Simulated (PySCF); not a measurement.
# PBE0/STO-3G run of CHBrF− (SMILES F[CH-]Br)

Aim: the vertical singlet–triplet gap of CHBrF− at PBE0/STO-3G, from 2 runs. Input form: a Python script.

The results are computed with PySCF 2.14.0.

6 further runs of the same task are left out: 6 set aside as unsound or not needed.

### Step 1. The molecule

CHBrF− has 4 atoms, charge -1, and is taken as a singlet. SMILES: `F[CH-]Br`. Geometry: relaxed at GFN2-xTB.

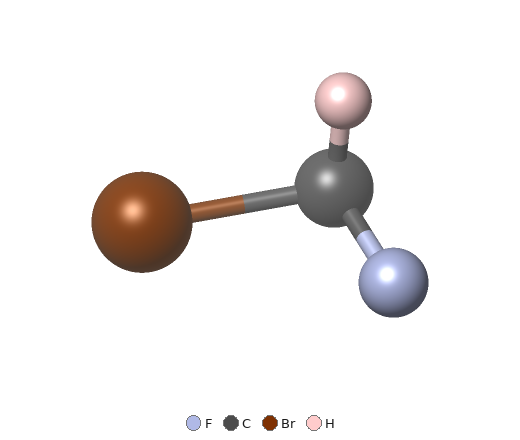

Viewed from a chosen angle; fluorine light blue, carbon dark grey, bromine brown, hydrogen pink.

### Step 2. The energy at PBE0/STO-3G

input.py reads:

```python
from pyscf import gto, dft

molecule = gto.M(
    atom='''
F     -0.295210    -1.007570     0.862400
C      0.332130    -0.350030    -0.242080
Br    -1.077140     1.006110    -0.900600
H      1.040210     0.351480     0.280280
''',
    charge=-1,
    basis='sto-3g',
    verbose=3,
    max_memory=1860,
)

mf = dft.RKS(molecule, xc='pbe0')
mf.conv_tol = 1e-10
mf.grids.level = 5
mf.kernel()
if not mf.converged:
    mf = mf.newton().run(mf.mo_coeff, mf.mo_occ)

e_tot = mf.e_tot
print('E(%s) = %.9f' % ('PBE0', e_tot))
```

Command:

```sh
$ OMP_NUM_THREADS=1 python input.py
```

The program printed:

```text
converged SCF energy = -2682.09582826899
E(PBE0) = -2682.095828269
```

Wall time 3.9 s (1 thread of Arm Neoverse V1, shared host); peak memory 0.24 GiB.

### Step 3. The triplet

job.py reads:

```python
from pyscf import gto, dft

molecule = gto.M(
    atom='''
F       -0.295210      -1.007570       0.862400
C        0.332130      -0.350030      -0.242080
Br      -1.077140       1.006110      -0.900600
H        1.040210       0.351480       0.280280
''',
    verbose=4,
    spin=2,
    basis='sto-3g',
    max_memory=1860,
    charge=-1,
)

mf = dft.UKS(molecule)
mf.xc = 'pbe0'
mf.grids.level = 5
mf.conv_tol = 1e-10
mf.kernel()
if not mf.converged:
    mf = mf.newton().run(mf.mo_coeff, mf.mo_occ)

e_final = mf.e_tot
print('E = %.10f Eh' % e_final)
```

Command:

```sh
$ OMP_NUM_THREADS=1 python job.py
```

The program printed:

```text
PySCF version 2.14.0

[INPUT] num. atoms = 4
[INPUT] num. electrons = 52
[INPUT] charge = -1
[INPUT] spin (= nelec alpha-beta = 2S) = 2
[INPUT] symmetry False subgroup None
[INPUT] Mole.unit = angstrom
[INPUT] Symbol           X                Y                Z      unit          X                Y                Z       unit  Magmom
[INPUT]  1 F     -0.295210000000  -1.007570000000   0.862400000000 AA   -0.557866049233  -1.904031351328   1.629699809825 Bohr   0.0
[INPUT]  2 C      0.332130000000  -0.350030000000  -0.242080000000 AA    0.627634737752  -0.661460835382  -0.457464900235 Bohr   0.0
[INPUT]  3 Br    -1.077140000000   1.006110000000  -0.900600000000 AA   -2.035499597814   1.901272351186  -1.701887347783 Bohr   0.0
[INPUT]  4 H      1.040210000000   0.351480000000   0.280280000000 AA    1.965712012034   0.664200938262   0.529652438193 Bohr   0.0

nuclear repulsion = 146.19752809996
number of shells = 15
number of NR pGTOs = 87
number of NR cGTOs = 29
basis = sto-3g
ecp = {}

******** <class 'pyscf.dft.uks.UKS'> ********
method = UKS
initial guess = minao
damping factor = 0
level_shift factor = 0
DIIS = <class 'pyscf.scf.diis.CDIIS'>
diis_start_cycle = 1
diis_space = 8
diis_damp = 0
SCF conv_tol = 1e-10
SCF conv_tol_grad = None
SCF max_cycles = 50
direct_scf = True
direct_scf_tol = 1e-13
number electrons alpha = 27  beta = 25
XC library pyscf.dft.libxc version 7.0.0
    S. Lehtola, C. Steigemann, M. J.T. Oliveira, and M. A.L. Marques.,  SoftwareX 7, 1–5 (2018)
XC functionals = pbe0
radial grids:
    Treutler-Ahlrichs [JCP 102, 346 (1995); DOI:10.1063/1.469408] (M4) radial grids

becke partition: Becke, JCP 88, 2547 (1988); DOI:10.1063/1.454033
pruning grids: <function nwchem_prune>
grids dens level: 5
symmetrized grids: False
atomic radii adjust function: <function treutler_atomic_radii_adjust>
small_rho_cutoff = 0
Set gradient conv threshold to 1e-05
tot grids = 155136
init E= -2678.64792350503
[... the frontier-level lines of each cycle are left out ...]


cycle= 1 E= -2681.91093327125  delta_E= -3.26  |g|= 0.176  |ddm|= 2.12


cycle= 2 E= -2681.94326760843  delta_E= -0.0323  |g|= 0.122  |ddm|= 0.671


cycle= 3 E= -2681.95374860923  delta_E= -0.0105  |g|= 0.0458  |ddm|= 0.235


cycle= 4 E= -2681.95542333594  delta_E= -0.00167  |g|= 0.00575  |ddm|= 0.0723


cycle= 5 E= -2681.95554541106  delta_E= -0.000122  |g|= 0.00183  |ddm|= 0.0398


cycle= 6 E= -2681.95555643191  delta_E= -1.1e-05  |g|= 0.000512  |ddm|= 0.0147


cycle= 7 E= -2681.95555700292  delta_E= -5.71e-07  |g|= 9.28e-05  |ddm|= 0.00297


cycle= 8 E= -2681.95555703936  delta_E= -3.64e-08  |g|= 2.58e-05  |ddm|= 0.000817


cycle= 9 E= -2681.95555704231  delta_E= -2.95e-09  |g|= 4.04e-06  |ddm|= 0.000269


cycle= 10 E= -2681.95555704237  delta_E= -6.09e-11  |g|= 8.6e-07  |ddm|= 3.61e-05


Extra cycle  E= -2681.95555704237  delta_E= 5.46e-12  |g|= 3.9e-07  |ddm|= 4.81e-06
converged SCF energy = -2681.95555704237  <S^2> = 2.0032865  2S+1 = 3.0021902
E = -2681.9555570424 Eh
```

It took 6.6 s on 1 thread of Arm Neoverse V1, shared host; peak memory 0.25 GiB.

### Step 4. Results

At PBE0/STO-3G:

| quantity | value |
| --- | --- |
| singlet: total energy | -2682.09583 Eh |
| singlet: HOMO energy | 6.38 eV |
| singlet: LUMO energy | 13.28 eV |
| singlet: HOMO–LUMO gap (to an unbound level, set by the basis) | 6.90 eV |
| triplet: total energy | -2681.95556 Eh |
| triplet: HOMO energy (highest over α and β) | 10.26 eV |
| triplet: ⟨S²⟩ | 2.003 |
| vertical energy of the triplet above the singlet | 3.817 eV |

**Reading.** At this shape the triplet lies 3.82 eV (88 kcal/mol) above the singlet. For an anion a state so high probably lies above electron detachment. In a minimal basis such a difference can be off by several eV, whatever the method. Mulliken charges (singlet) run from -0.43 on Br3 to -0.08 on H4. The HOMO (singlet) lies at positive energy, 6.38 eV; only total energies tell whether the electron is bound. The HOMO (triplet) lies at positive energy, 10.26 eV; only total energies tell whether the electron is bound.
